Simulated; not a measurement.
# Ga2O3: the cost of one run

Program: an electronic-structure code. Level of theory: DFT PBEsol, scalar-relativistic, plane waves, PAW. These are calculated values, not measurements.

3 further runs of the same task are left out: 3 set aside as unsound or not needed. Runs told in other sessions of the task aren't counted.

**1. Starting point**

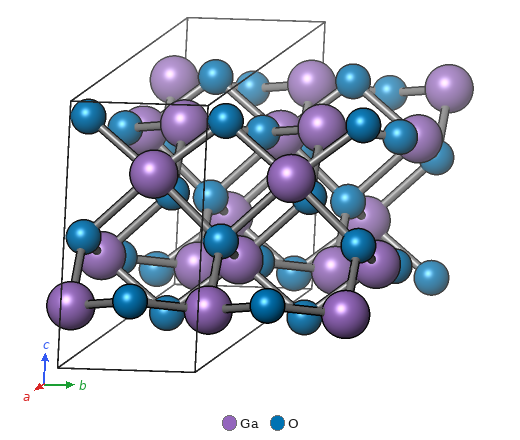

The starting structure, seen slightly off an axis (gallium purple, oxygen blue). 1×2×1 cells are drawn. The cell drawn here is the conventional one.

Structure file:

```cif
data_structure
_symmetry_space_group_name_H-M 'P 1'
_symmetry_Int_Tables_number 1
_cell_length_a 6.3265
_cell_length_b 6.3265
_cell_length_c 5.8174
_cell_angle_alpha 103.352
_cell_angle_beta 103.352
_cell_angle_gamma 27.874
_cell_volume 105.73
loop_
_atom_site_label
_atom_site_type_symbol
_atom_site_fract_x
_atom_site_fract_y
_atom_site_fract_z
_atom_site_occupancy
Ga1 Ga 0.34116 0.34116 0.68527 1
Ga2 Ga 0.65884 0.65884 0.31473 1
Ga3 Ga 0.90953 0.90953 0.20521 1
Ga4 Ga 0.09047 0.09047 0.79479 1
O1 O 0.50353 0.50353 0.74334 1
O2 O 0.49647 0.49647 0.25666 1
O3 O 0.82663 0.82663 0.43677 1
O4 O 0.17337 0.17337 0.56323 1
O5 O 0.16450 0.16450 0.10915 1
O6 O 0.83550 0.83550 0.89085 1
```

**2. The first run (PBEsol, 6×6×4 mesh)**

The input, input.yaml:

```yaml
crystal:
  lattice:
    - [6.1402367086, -1.5237836756, 0.0]
    - [6.1402367086, 1.5237836756, 0.0]
    - [-1.3841308865, 0.0, 5.6503488592]
  atoms:
    - { symbol: Ga, position: [0.3411617, 0.3411617, 0.68526966] }
    - { symbol: Ga, position: [0.6588383, 0.6588383, 0.31473034] }
    - { symbol: Ga, position: [0.9095256, 0.9095256, 0.205214] }
    - { symbol: Ga, position: [0.0904744, 0.0904744, 0.794786] }
    - { symbol: O, position: [0.50353087, 0.50353087, 0.74333591] }
    - { symbol: O, position: [0.49646913, 0.49646913, 0.25666409] }
    - { symbol: O, position: [0.82662894, 0.82662894, 0.43676984] }
    - { symbol: O, position: [0.17337106, 0.17337106, 0.56323016] }
    - { symbol: O, position: [0.16450498, 0.16450498, 0.10915408] }
    - { symbol: O, position: [0.83549502, 0.83549502, 0.89084592] }
basis:
  ecutwfc: 420
kpoints:
  mp_grid: { grid: [6, 6, 4] }
hamiltonian:
  xc: pbesol
scf:
  occupations: { method: gaussian, width: 0.1 }
output:
  forces: true
  stress: true
  eigenvalues: true
```

On the command line:

```sh
dft run input.yaml --threads 8 --pin off --max-ram 16384MiB --backend cpu --events-out ev --progress --plain --runs-dir out
```

**Question.** How long does this run take on 8 threads of Arm Neoverse V1, shared host, and how much memory does it need?

About 2.1 s, with a peak of 0.67 GiB.
